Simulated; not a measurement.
**Run report: Ag, field-gradient calculation**

- system: Ag (4 atoms in the cell)
- method: DFT, LDA, PAW with the program's default frozen-core files, scalar-relativistic, no spin polarisation

The structure derives from an entry of the Crystallography Open Database. It belongs to a series of runs on one base structure; here: equal xy, yz and zx shear strains of -2 %, PAW files. Figures and captions count atoms from 1; the log counts them from 0 in places.

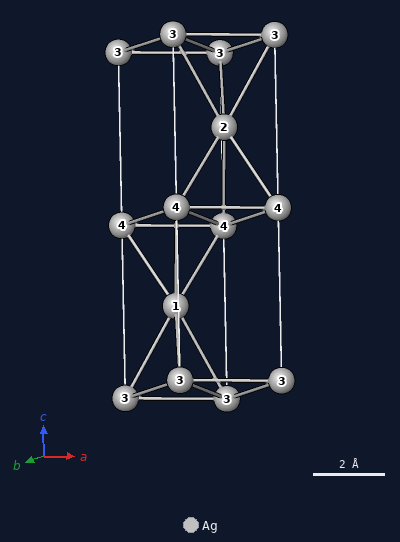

Fig. 1: The input geometry (ball-and-stick view of the cell of the calculation, seen at an oblique angle; atoms are numbered from 1 in the order of the input). Near neighbours in the crystal (not all of them lie inside the picture): Ag has 12 Ag at 2.86 to 3.03 Å.

Input
```yaml
crystal:
  lattice:
    - [2.8861989086, -0.0288619891, -0.0288619891]
    - [-1.46809467, 2.5139525698, -0.0105642212]
    - [-0.1, -0.1, 10.0]
  atoms:
    - { symbol: Ag, position: [0.3333333333, 0.6666666667, 0.25] }
    - { symbol: Ag, position: [0.6666666667, 0.3333333333, 0.75] }
    - { symbol: Ag, position: [0.0, 0.0, 0.0] }
    - { symbol: Ag, position: [0.0, 0.0, 0.5] }
kpoints:
  mp_grid: { grid: [14, 14, 4] }
scf:
  occupations: { method: fermi_dirac, width: 0.08 }
hamiltonian:
  xc: lda
  pseudopotentials: { kind: paw }
output:
  forces: true
  stress: true
  eigenvalues: true
  efg: { contact_densities: true }
  write_density: true
  write_potential: true
  elf: true
  volumetric_format: npy
```

Hardware: 1 thread of Arm Neoverse V2, 24 GiB of memory available, shared host.

Launch command:
```bash
dft run input.yaml --threads 1 --pin off --max-ram 6144MiB --backend cpu --events-out ev --progress --plain --runs-dir out
```

Log
```
Ag: output.efg is read without spin–orbit coupling, which moves field gradients at and beside such atoms by some per cent and up to a factor of two; PAW files take it under magnetization.noncollinear and magnetization.spin_orbit
Engine: dft, aarch64-unknown-linux-gnu
Pseudopotentials: kind: paw
Pseudopotential: Ag, paw, valence charge 19, recommended cutoff 420 eV (normal), Ag.paw
Functional definition: SPW92
  exchange = slater_x
  correlation = pw_c
Crystal: 4 atoms, lattice volume = 72.119 Å³
Basis set: ecut = 420 eV, 1407 PW (Γ)
Bands: 46, of which v1, the nominal top of the filled ones, is band 38 counted from 1 (37 counted from 0)
Symmetry: 2 space group operations
Space group: P-1 (ITA 2), of the structure as read, at distance tolerance 4.2e-5 Å
k-points: 396 of 784
Non-local potential: Ag, projectors of the file, l = 0: 3, l = 1: 2, l = 2: 2, l = 3: 1
PAW form: soft (Blöchl's): semilocal exchange-correlation on the pseudo side does not see the compensation charge
PAW frozen core: Ag, regenerated for the run's functional, and the local potential with it (the file was generated under x = pbe(κ = 0.804, μ = 0.2195149727645171), c = pbe(β = 0.06672455060314922))
PAW one-centre angular grid: Ag, 590 points (default); XC on 64 Gauss nodes
Initial density: superposition of atomic densities (neutral atoms: chi_scale 0, normalization atom), corrected by the library's trained network
Initial wavefunctions: pseudopotential atomic-orbital guess
Functional: x = slater, c = lda
SCF iter   1: F=—  HF=-29832.267501 eV  |F-HF|=—  |Δ(HF+E_count)|=         —  Δρ=1.38e-2  dr2=1.20e-1  ethr=1.77e-3  ⟨swp⟩=5.4  Hψ=57926  notcnv=0  defer=485
preconditioner: auto → Kerker (q_TF=auto, 2.752 Å⁻¹)  [metal: Δε(μ)=0.012 eV  Ē_g=10.737 eV  σ=0.080 eV  W_gap=0.04  n_scr=26 (ndim 8)  ℏωp=29.0 eV  f_vac=0.000  D(μ)=1.35/eV (n_scr^D=4)]
SCF iter   2: F=—  HF=-29832.235696 eV  |F-HF|=—  |Δ(HF+E_count)|=   3.18e-2  Δρ=4.18e-3  dr2=7.76e-3  ethr=1.58e-4  ⟨swp⟩=2.4  Hψ=32242  notcnv=0  defer=812
SCF iter   3: F=—  HF=-29832.233259 eV  |F-HF|=—  |Δ(HF+E_count)|=   2.44e-3  Δρ=1.69e-3  dr2=7.43e-4  ethr=1.02e-5  ⟨swp⟩=2.2  Hψ=22574  notcnv=0  defer=812
SCF iter   4: F=—  HF=-29832.233072 eV  |F-HF|=—  |Δ(HF+E_count)|=   1.87e-4  Δρ=1.84e-4  dr2=1.36e-5  ethr=9.78e-7  ⟨swp⟩=3.0  Hψ=36777  notcnv=0  defer=812
SCF iter   5: F=—  HF=-29832.233081 eV  |F-HF|=—  |Δ(HF+E_count)|=   9.10e-6  Δρ=3.26e-5  dr2=1.26e-6  ethr=1.79e-8  ⟨swp⟩=2.8  Hψ=34698  notcnv=0  defer=812
SCF iter   6: F=—  HF=-29832.233081 eV  |F-HF|=—  |Δ(HF+E_count)|=   2.39e-7  Δρ=1.67e-5  dr2=1.98e-7  ethr=1.66e-9  ⟨swp⟩=2.1  Hψ=25309  notcnv=0  defer=812
SCF iter   7: F=-29832.233080 eV  HF=-29832.233080 eV  |F-HF|=2.93e-8  |Δ(HF+E_count)|=   5.66e-8  Δρ=3.99e-6  dr2=3.35e-8  ethr=1.32e-10  ⟨swp⟩=11.6  Hψ=110628  notcnv=0
SCF 1 converged in 7 iterations: F = -29832.233080 eV  dr2 = 3.35e-8
  greatest PAW one-centre occupation: 1.002 electrons in one spin orbital (limit 2), on the Ag atom at site 3 (counted from 0), in its partial waves of l = 0
SCF converged after 7 iterations
Free energy (F): -29832.233080 eV
Harris-Foulkes:  -29832.233080 eV  (|F-HF|=2.93e-8)
Internal energy: -29832.205840 eV  (E = F + TS)
E sigma→0 (E₀):  -29832.219460 eV
Entropy (-TS):   -0.027240 eV (-6.810 meV/atom)
Fermi energy:    15.675979 eV
--- Per-component energies (eV) ---
  E_band       = -1043.105170
  E_kinetic    = 2106.579059
  E_local      = -9151.182719  (includes V_loc(G=0)·N_el)
  E_nonlocal   = 346.629258
  E_hartree    = 4122.060155
  E_xc         = -732.770948
  E_vxc        = -935.854794  (∫ρ·V_xc dr)
  E_paw        = -15081.489908  (= ΣΔE_a)
  E_vpaw       = -1653.387449  (= ΣTr[D̂ρ^β])
  E_aug_tail   = 0.001053  (compensation charges beyond the density's cutoff)
  E_ewald      = -11444.931021
  E_core_change = 2.899230  (= ΣΔE_core)
  E_smearing   = -0.027240  (= −TS)
  E_closure    = 0.000000  (closes the sum)
  Σ components = -29832.233080   (vs F -29832.233080, Δ=0.00e0)
--- Forces (eV/Å), atoms counted from 1 ---
  atom   1  Ag    -0.00716674    -0.00020656    -0.00252440
  atom   2  Ag     0.00716674     0.00020656     0.00252440
  atom   3  Ag     0.00000000     0.00000000     0.00000000
  atom   4  Ag     0.00000000     0.00000000     0.00000000
  max |Σ_I F_I| component: 0.00e0 eV/Å
--- Stress (GPa, compression-positive) ---
       -9.936143       0.419348       0.246674
        0.419348      -9.935065       0.248373
        0.246674       0.248373     -13.630123
  P = ⅓ Tr σ = -11.1671 GPa (-111.671 kbar)
--- PAW observables at the nuclei: V_zz in 10²¹ V/m², potentials from the cell's mean, atoms counted from 1 ---
  atom   1  Ag V_zz =    +0.575857   η = 0.4021   by run symmetry: allowed
            electrostatic potential = -7481.685944 V   contact ρ = 944548.031292 e/Å³
  atom   2  Ag V_zz =    +0.575857   η = 0.4021   by run symmetry: allowed
            electrostatic potential = -7481.685944 V   contact ρ = 944548.031292 e/Å³
  atom   3  Ag V_zz =    +0.459198   η = 0.5364   by run symmetry: allowed
            electrostatic potential = -7481.680441 V   contact ρ = 944548.123666 e/Å³
  atom   4  Ag V_zz =    +0.470934   η = 0.3294   by run symmetry: allowed
            electrostatic potential = -7481.681207 V   contact ρ = 944548.147877 e/Å³
--- Band table (eV; the first three rows and the last of 396) ---
  k-point 0: bands = ["-75.8941", "-75.8908", "-75.8871", "-75.8838", "-39.4731", "-39.4203", "-39.4169", "-39.3789", "-39.3776", "-39.3728", "-39.3713", "-39.3696", "-39.3678", "-39.3644", "-39.3637", "-39.3626", "8.2502", "9.4460", "9.4487", "9.5877", "10.9157", "11.0857", "11.1217", "11.2224", "11.2339", "11.2678", "11.2785", "11.2950", "11.3064", "11.3984", "11.4383", "12.0250", "12.0709", "12.3174", "12.3501", "12.4280", "12.4638", "12.7537", "12.7808", "15.0395", "18.2060", "25.1733", "25.1802", "31.2257", "31.3888", "32.3260"]
  k-point 1: bands = ["-75.8937", "-75.8916", "-75.8863", "-75.8841", "-39.4689", "-39.4395", "-39.3976", "-39.3785", "-39.3774", "-39.3740", "-39.3725", "-39.3683", "-39.3679", "-39.3665", "-39.3648", "-39.3631", "8.3547", "9.0735", "9.5999", "9.6091", "10.9055", "10.9556", "11.0980", "11.1297", "11.2129", "11.2519", "11.2783", "11.3041", "11.3853", "11.4176", "12.0230", "12.0526", "12.0963", "12.2470", "12.2830", "12.5099", "12.5417", "12.7242", "12.7512", "14.3241", "19.1119", "22.9746", "27.3967", "30.9026", "31.4527", "31.8243"]
  k-point 2: bands = ["-75.8929", "-75.8927", "-75.8851", "-75.8850", "-39.4574", "-39.4569", "-39.3800", "-39.3799", "-39.3777", "-39.3774", "-39.3747", "-39.3735", "-39.3666", "-39.3661", "-39.3646", "-39.3643", "8.6516", "8.6524", "9.6235", "9.6237", "10.8927", "10.8941", "11.1214", "11.1280", "11.2106", "11.2261", "11.3020", "11.3060", "11.3791", "11.3897", "12.0959", "12.1275", "12.1930", "12.2173", "12.5982", "12.6195", "12.6740", "12.6907", "13.1118", "13.1133", "20.9003", "20.9012", "29.4517", "29.4519", "31.5799", "31.6101"]
  k-point 395: bands = ["-75.8803", "-75.8803", "-75.8759", "-75.8757", "-39.5009", "-39.4998", "-39.4924", "-39.4921", "-39.4153", "-39.4143", "-39.4072", "-39.4060", "-39.3933", "-39.3931", "-39.3879", "-39.3862", "9.7383", "9.7388", "9.8459", "9.8494", "10.0438", "10.0467", "10.7852", "10.8021", "11.5860", "11.5874", "12.1581", "12.1882", "12.4335", "12.4448", "12.5734", "12.5817", "12.9744", "12.9794", "13.0404", "13.0450", "16.0029", "16.0349", "17.0416", "17.0941", "19.9801", "20.1176", "21.4416", "21.6060", "25.4219", "25.6528"]
```

File rho_z.tsv
```
# z_ang	rho[e/angstrom^3]
# format = dft-planar-average/11
# lattice	2.886198909	-0.028861989	-0.028861989
# lattice	-1.468094670	2.513952570	-0.010564221
# lattice	-0.100000000	-0.100000000	10.000000000
# sites	4
# site	47	-0.041663477	1.641347717	2.483336523
# site	47	1.359767716	0.743742864	7.477237267
# site	47	0.000000000	0.000000000	0.000000000
# site	47	-0.050000000	-0.050000000	5.000000000
0.000000	2.627569e0
0.138903	2.457643e0
0.277806	2.012488e0
0.416708	1.446185e0
0.555611	9.213980e-1
0.694514	5.405052e-1
0.833417	3.215747e-1
0.972319	2.180015e-1
1.111222	1.728273e-1
1.250125	1.594775e-1
1.389028	1.728342e-1
1.527931	2.180160e-1
1.666833	3.215989e-1
1.805736	5.405376e-1
1.944639	9.214245e-1
2.083542	1.446196e0
2.222444	2.012507e0
2.361347	2.457707e0
2.500250	2.627663e0
2.639153	2.457707e0
2.778056	2.012499e0
2.916958	1.446179e0
3.055861	9.214081e-1
3.194764	5.405307e-1
3.333667	3.216037e-1
3.472569	2.180296e-1
3.611472	1.728524e-1
3.750375	1.594971e-1
3.889278	1.728455e-1
4.028181	2.180154e-1
4.167083	3.215808e-1
4.305986	5.405017e-1
4.444889	9.213908e-1
4.583792	1.446183e0
4.722694	2.012490e0
4.861597	2.457637e0
5.000500	2.627557e0
5.139403	2.457637e0
5.278306	2.012490e0
5.417208	1.446183e0
5.556111	9.213908e-1
5.695014	5.405017e-1
5.833917	3.215808e-1
5.972819	2.180154e-1
6.111722	1.728455e-1
6.250625	1.594971e-1
6.389528	1.728524e-1
6.528431	2.180296e-1
6.667333	3.216037e-1
6.806236	5.405307e-1
6.945139	9.214081e-1
7.084042	1.446179e0
7.222944	2.012499e0
7.361847	2.457707e0
7.500750	2.627663e0
7.639653	2.457707e0
7.778556	2.012507e0
7.917458	1.446196e0
8.056361	9.214245e-1
8.195264	5.405376e-1
8.334167	3.215989e-1
8.473069	2.180160e-1
8.611972	1.728342e-1
8.750875	1.594775e-1
8.889778	1.728273e-1
9.028681	2.180015e-1
9.167583	3.215747e-1
9.306486	5.405052e-1
9.445389	9.213980e-1
9.584292	1.446185e0
9.723194	2.012488e0
9.862097	2.457643e0
```

File v_z.tsv
```
# z_ang	v_es[eV]	v_tot[eV]
# format = dft-planar-average/11
# xc	lda
# density_cutoff_ev	1680
# datasets	Ag=:simpson_from_first_knot:soft:shift=-2132924
# lattice	2.886198909	-0.028861989	-0.028861989
# lattice	-1.468094670	2.513952570	-0.010564221
# lattice	-0.100000000	-0.100000000	10.000000000
# sites	4
# site	47	-0.041663477	1.641347717	2.483336523
# site	47	1.359767716	0.743742864	7.477237267
# site	47	0.000000000	0.000000000	0.000000000
# site	47	-0.050000000	-0.050000000	5.000000000
0.000000	3.234815e0	-1.196571e1
0.138903	3.668079e0	-1.133332e1
0.277806	4.917563e0	-9.516994e0
0.416708	6.842303e0	-6.737319e0
0.555611	9.235237e0	-3.308615e0
0.694514	1.184593e1	3.948077e-1
0.833417	1.436662e1	3.926401e0
0.972319	1.635423e1	6.711261e0
1.111222	1.742023e1	8.274870e0
1.250125	1.769932e1	8.720971e0
1.389028	1.742113e1	8.275569e0
1.527931	1.635599e1	6.712675e0
1.666833	1.436921e1	3.928543e0
1.805736	1.184925e1	3.976505e-1
1.944639	9.239182e0	-3.305148e0
2.083542	6.846785e0	-6.733322e0
2.222444	4.922538e0	-9.512540e0
2.361347	3.673466e0	-1.132849e1
2.500250	3.240397e0	-1.196069e1
2.639153	3.673547e0	-1.132834e1
2.778056	4.922703e0	-9.512212e0
2.916958	6.847064e0	-6.732782e0
3.055861	9.239630e0	-3.304351e0
3.194764	1.184992e1	3.987354e-1
3.333667	1.437012e1	3.929911e0
3.472569	1.635714e1	6.714286e0
3.611472	1.742246e1	8.277360e0
3.750375	1.770077e1	8.722868e0
3.889278	1.742174e1	8.276800e0
4.028181	1.635573e1	6.713143e0
4.167083	1.436807e1	3.928161e0
4.305986	1.184731e1	3.964027e-1
4.444889	9.236542e0	-3.307182e0
4.583792	6.843564e0	-6.736008e0
4.722694	4.918787e0	-9.515764e0
4.861597	3.669262e0	-1.133214e1
5.000500	3.235979e0	-1.196455e1
5.139403	3.669262e0	-1.133214e1
5.278306	4.918787e0	-9.515764e0
5.417208	6.843564e0	-6.736008e0
5.556111	9.236542e0	-3.307182e0
5.695014	1.184731e1	3.964027e-1
5.833917	1.436807e1	3.928161e0
5.972819	1.635573e1	6.713143e0
6.111722	1.742174e1	8.276800e0
6.250625	1.770077e1	8.722868e0
6.389528	1.742246e1	8.277360e0
6.528431	1.635714e1	6.714286e0
6.667333	1.437012e1	3.929911e0
6.806236	1.184992e1	3.987354e-1
6.945139	9.239630e0	-3.304351e0
7.084042	6.847064e0	-6.732782e0
7.222944	4.922703e0	-9.512212e0
7.361847	3.673547e0	-1.132834e1
7.500750	3.240397e0	-1.196069e1
7.639653	3.673466e0	-1.132849e1
7.778556	4.922538e0	-9.512540e0
7.917458	6.846785e0	-6.733322e0
8.056361	9.239182e0	-3.305148e0
8.195264	1.184925e1	3.976505e-1
8.334167	1.436921e1	3.928543e0
8.473069	1.635599e1	6.712675e0
8.611972	1.742113e1	8.275569e0
8.750875	1.769932e1	8.720971e0
8.889778	1.742023e1	8.274870e0
9.028681	1.635423e1	6.711261e0
9.167583	1.436662e1	3.926401e0
9.306486	1.184593e1	3.948077e-1
9.445389	9.235237e0	-3.308615e0
9.584292	6.842303e0	-6.737319e0
9.723194	4.917563e0	-9.516994e0
9.862097	3.668079e0	-1.133332e1
```

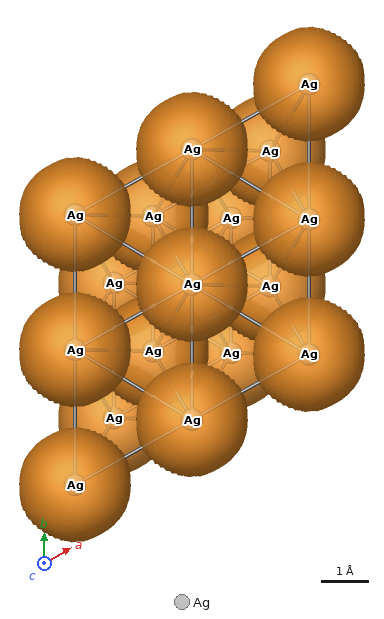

Fig. 2: Isosurface of the valence electron density at 0.3 e/Å³ (orange), seen along the c axis. Sticks mark near contacts. The outline is the cell set on symmetry axes. At this value the density breaks into separate islands; it holds about 90 % of the electrons treated as valence (semicore included). It is pinched off along the Ag–Ag (2.86 Å), Ag–Ag (2.91 Å), Ag–Ag (2.96 Å) and Ag–Ag (3.00 Å) contacts. On the grid the lowest density along these lines, outside the cores, is 0.23 e/Å³ (Ag–Ag, 2.86 Å), 0.21 e/Å³ (Ag–Ag, 2.91 Å), 0.19 e/Å³ (Ag–Ag, 2.96 Å) and 0.18 e/Å³ (Ag–Ag, 3.00 Å). Core electrons are frozen (PAW), so the fields are smoothed inside the atomic spheres.

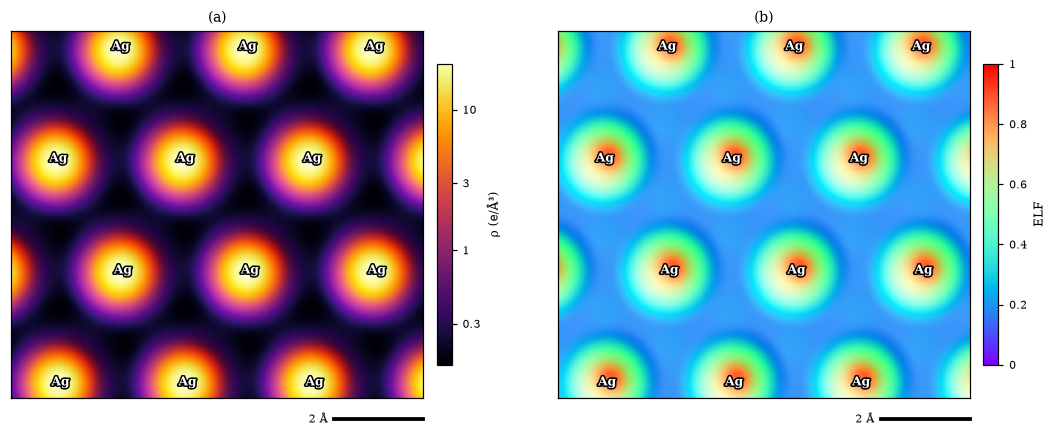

Fig. 3: (a) valence pseudo-density; (b) electron localisation function on the (001) plane of the conventional cell. Atoms in the plane: Ag. Ag–Ag (2.89 Å): ρ at the midpoint is about 0.21 e/Å³; the ELF is about 0.15 at the midpoint (no localised pair between them). Ag–Ag (2.89 Å): the density is about 0.21 e/Å³ at the midpoint; the ELF is about 0.15 at the midpoint; no shared electron pair. Away from the nuclei the density in this plane falls to 0.15 e/Å³ at its lowest. The strong features right at Ag lie inside the PAW spheres (semicore, d or f shells) and say nothing about bonding.

Results in brief

| quantity | value |
| --- | --- |
| outcome | converged |
| space group (tolerance 0.01 Å) | P-1 (2) |
| electrons treated | 76 |
| free energy | −29832.2331 eV |
| Fermi energy | 15.676 eV |
| pressure | −11.17 GPa |
| field gradient V_zz (10²¹ V/m²) | Ag 0.58, Ag 0.58, Ag 0.46, Ag 0.47 |
| largest force (length of the vector) | 0.008 eV/Å |
| wall time | 70 s |
| peak memory | 0.96 GiB |

Remarks

The program warns: the field gradients leave out spin–orbit coupling. The cell is under a tension of 11.2 GPa at this level, so it is not at its equilibrium volume.
